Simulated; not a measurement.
**The cluster Ca2Si2+ (doublet): one molecule under many settings**

How do the results and run time of the cluster Ca2Si2+ (doublet) respond when the settings are drawn wide?

Computed with an electronic-structure code, Gaussian basis. Level: the settings change from run to run.

## Step 1: The geometry

An earlier r2SCAN-D4 in a triple-zeta def2 set relaxation fixed the geometry.

4 atoms, charge 1, spin multiplicity 2.

Atoms are counted from 1 here; the program's logs count them from 0.

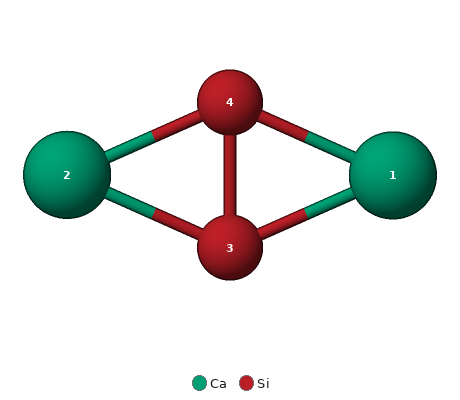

The structure; calcium teal, silicon red; atoms are numbered from 1 in the order of the file.

## Step 2: SVWN5/pcseg-2

Set apart from the defaults: restricted open-shell orbitals.

in.yaml reads:

```yaml
crystal:
  periodic: [false, false, false]
  atoms:
    - {symbol: Ca, position_ang: [1.413498, 2.064664, -0.055962]}
    - {symbol: Ca, position_ang: [-1.413053, -2.064230, 0.078718]}
    - {symbol: Si, position_ang: [0.921899, -0.631821, -0.021656]}
    - {symbol: Si, position_ang: [-0.922344, 0.631376, -0.001100]}
basis:
  gaussian: {orbitals: pcseg-2}
total_charge: 1
magnetization: {spin_polarized: false, initial_magnetization: 1}
hamiltonian: {xc: {name: SVWN5}}
```

Started as:

```bash
$ dft run in.yaml --threads 4 --pin off --events-out ev --progress --plain --max-ram 3916MiB
```

The log of the run:

```text
Functional definition: SVWN5
  name "SVWN5"
  cite "Dirac, Proc. Camb. Phil. Soc. 26, 376 (1930) doi:10.1017/S0305004100016108"
  cite "Slater, Phys. Rev. 81, 385 (1951) doi:10.1103/PhysRev.81.385"
  cite "Vosko, Wilk & Nusair, Can. J. Phys. 58, 1200 (1980) doi:10.1139/p80-159"
  exchange = slater_x
  correlation = vwn5_c
1276 factors; their error is unknown
mean field evaluation 1: about -52449.5263 eV, gradient 6.4e1 eV
mean field evaluation 2: about -52338.6812 eV, gradient 1.5e2 eV
mean field evaluation 4: about -52464.1205 eV, gradient 2.0e1 eV
mean field evaluation 8: about -52465.6525 eV, gradient 3.8e-1 eV
mean field evaluation 16: about -52465.6137 eV, gradient 2.6e-4 eV
mean field evaluation 32: about -52463.5288 eV, gradient 4.8e0 eV
mean field evaluation 64: about -52465.6137 eV, gradient 2.1e-5 eV
mean field evaluation 96: about -52464.2968 eV, gradient 1.3e0 eV
mean field -52465.61373811 eV, -1928.0757424052 hartree, gradient 6.7e-5 eV, S^2 0.750000; 8 other end points of the search recorded, 0 dependent functions left out
reference -52465.61379128 eV, -1928.0757443592 hartree; 34, 33 occupied and 100, 101 virtual orbitals, 1276 factors
Total energy: -52465.61379128 eV, -1928.0757443592 hartree
```

Wall time 7.5 s (4 threads of Arm Neoverse V1, shared host).

## Step 3: BLYP/ANO-RCC-VTZP

This run has coordinates scaled by 0.92, finite nuclei.

in.yaml reads:

```yaml
crystal:
  periodic: [false, false, false]
  atoms:
    - {symbol: Ca, position_ang: [1.300418, 1.899491, -0.051485]}
    - {symbol: Ca, position_ang: [-1.300009, -1.899091, 0.072421]}
    - {symbol: Si, position_ang: [0.848147, -0.581275, -0.019924]}
    - {symbol: Si, position_ang: [-0.848556, 0.580866, -0.001012]}
basis:
  gaussian: {orbitals: ANO-RCC-VTZP, nuclear_model: gaussian}
total_charge: 1
magnetization: {spin_polarized: true, initial_magnetization: 1}
hamiltonian: {xc: {name: BLYP}}
scf: {omitted_lower_state_checks: [starts]}
```

The command is unchanged.

The log of the run (excerpt; [...] marks lines left out):

```text
Functional definition: BLYP
  name "BLYP"
  cite "Becke, Phys. Rev. A 38, 3098 (1988) doi:10.1103/PhysRevA.38.3098"
  cite "Lee, Yang & Parr, Phys. Rev. B 37, 785 (1988) doi:10.1103/PhysRevB.37.785"
[...]
1418 factors; their error is unknown
[...]
mean field -52815.94706271 eV, -1940.9502546200 hartree, gradient 2.3e-5 eV, S^2 0.755754; 0 other end points of the search recorded, 0 dependent functions left out
reference -52815.94739357 eV, -1940.9502667789 hartree; 34, 33 occupied and 110, 111 virtual orbitals, 1418 factors
Total energy: -52815.94739357 eV, -1940.9502667789 hartree
Relativity: scalar
Checks for a lower state left out: starts
```

Wall time 6.5 s (4 threads of Arm Neoverse V1, shared host).

⟨S²⟩ 0.756.

## Step 4: wPBEh/x2c-TZVPPall

Set apart from the defaults: coordinates scaled by 0.96.

in.yaml reads:

```yaml
crystal:
  periodic: [false, false, false]
  atoms:
    - {symbol: Ca, position_ang: [1.356958, 1.982077, -0.053724]}
    - {symbol: Ca, position_ang: [-1.356531, -1.981661, 0.075570]}
    - {symbol: Si, position_ang: [0.885023, -0.606548, -0.020790]}
    - {symbol: Si, position_ang: [-0.885450, 0.606121, -0.001056]}
basis:
  gaussian: {orbitals: x2c-TZVPPall}
total_charge: 1
magnetization: {spin_polarized: true, initial_magnetization: 1}
hamiltonian: {xc: {name: wPBEh}}
scf: {omitted_lower_state_checks: [starts]}
```

The command is unchanged.

The log of the run (excerpt; [...] marks lines left out):

```text
Functional definition: wPBEh
  name "wPBEh"
  cite "Heyd, Scuseria & Ernzerhof, J. Chem. Phys. 118, 8207 (2003) doi:10.1063/1.1564060"
  cite "Krukau, Vydrov, Izmaylov & Scuseria, J. Chem. Phys. 125, 224106 (2006) doi:10.1063/1.2404663"
  cite "Heyd & Scuseria, J. Chem. Phys. 120, 7274 (2004) doi:10.1063/1.1668634"
  cite "Ernzerhof & Perdew, J. Chem. Phys. 109, 3313 (1998) doi:10.1063/1.476928"
  cite "Perdew, Burke & Ernzerhof, Phys. Rev. Lett. 77, 3865 (1996) doi:10.1103/PhysRevLett.77.3865"
  parent pbe
[...]
1408 factors; their error is unknown
127 factors; integrals over basis functions are off by at most 3.3e-6 eV
[...]
mean field -52801.60535085 eV, -1940.4232064301 hartree, gradient 2.0e-5 eV, S^2 0.763537; 0 other end points of the search recorded, 0 dependent functions left out
reference -52801.60540259 eV, -1940.4232083317 hartree; 34, 33 occupied and 122, 123 virtual orbitals, 1408 factors
Total energy: -52801.60540259 eV, -1940.4232083317 hartree
Relativity: scalar
Checks for a lower state left out: starts
```

It took 7 s on 4 threads of Arm Neoverse V1, shared host; peak memory 0.69 GiB.

⟨S²⟩ 0.764.

## Step 5: PBE/x2c-TZVPPall

Options: charge +2, multiplicity 1, D3(BJ) dispersion.

in.yaml reads:

```yaml
crystal:
  periodic: [false, false, false]
  atoms:
    - {symbol: Ca, position_ang: [1.413498, 2.064664, -0.055962]}
    - {symbol: Ca, position_ang: [-1.413053, -2.064230, 0.078718]}
    - {symbol: Si, position_ang: [0.921899, -0.631821, -0.021656]}
    - {symbol: Si, position_ang: [-0.922344, 0.631376, -0.001100]}
basis:
  gaussian: {orbitals: x2c-TZVPPall}
total_charge: 2
hamiltonian: {xc: {name: PBE}, dispersion: d3bj}
scf: {omitted_lower_state_checks: [starts]}
```

The command is unchanged.

The log of the run:

```text
Functional definition: PBE
  name "PBE"
  cite "Perdew, Burke & Ernzerhof, Phys. Rev. Lett. 77, 3865 (1996) doi:10.1103/PhysRevLett.77.3865"
  parent pbe
  parameter kappa = 0.804
  parameter beta = 0.06672455060314922
  exchange = pbe_x(kappa = kappa, mu = beta*pi^2/3)
  correlation = pbe_c(beta = beta)
these checks for a lower state are left out or cut short: starts
1344 factors; their error is unknown
mean field evaluation 1: about -52769.9847 eV, gradient 7.0e1 eV
mean field evaluation 2: about -52684.7377 eV, gradient 1.3e2 eV
mean field evaluation 4: about -52786.5093 eV, gradient 1.3e1 eV
mean field evaluation 8: about -52787.0055 eV, gradient 5.0e-1 eV
mean field evaluation 16: about -52786.9013 eV, gradient 4.3e-4 eV
mean field -52786.90126797 eV, -1939.8828413512 hartree, gradient 2.4e-5 eV, S^2 0.000000; 0 other end points of the search recorded, 0 dependent functions left out
reference -52786.90131528 eV, -1939.8828430896 hartree; 33, 33 occupied and 123, 123 virtual orbitals, 1344 factors
Total energy: -52787.08433400 eV, -1939.8895689038 hartree
Relativity: scalar
Checks for a lower state left out: starts
```

It took 1.8 s on 4 threads of Arm Neoverse V1, shared host.

## Step 6: The runs in one table

| level | charge | multiplicity | geometry | functions | energy (eV) | time |
| --- | --- | --- | --- | --- | --- | --- |
| SVWN5/pcseg-2 | 1 | 2 | relaxed | 134 | -52465.614 | 7.5 s |
| BLYP/ANO-RCC-VTZP | 1 | 2 | scaled | 144 | -52815.947 | 6.5 s |
| wPBEh/x2c-TZVPPall | 1 | 2 | scaled | 156 | -52801.605 | 7 s |
| PBE/x2c-TZVPPall | 2 | 1 | relaxed | 156 | -52787.084 | 1.8 s |

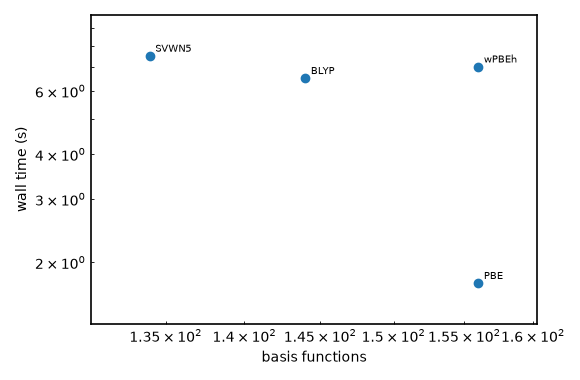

Wall time against the number of basis functions (shared host).

## Step 7: What came out

| quantity | value |
| --- | --- |
| runs | 4 |
| quickest | PBE/x2c-TZVPPall, 1.8 s |
| slowest | SVWN5/pcseg-2, 7.5 s |

What this shows: The runs differ in state or geometry as well as level, so their energies can't be set against each other. Run time spans a factor of 4, from PBE/x2c-TZVPPall to SVWN5/pcseg-2. The jobs differ in tasks and options as well as level.
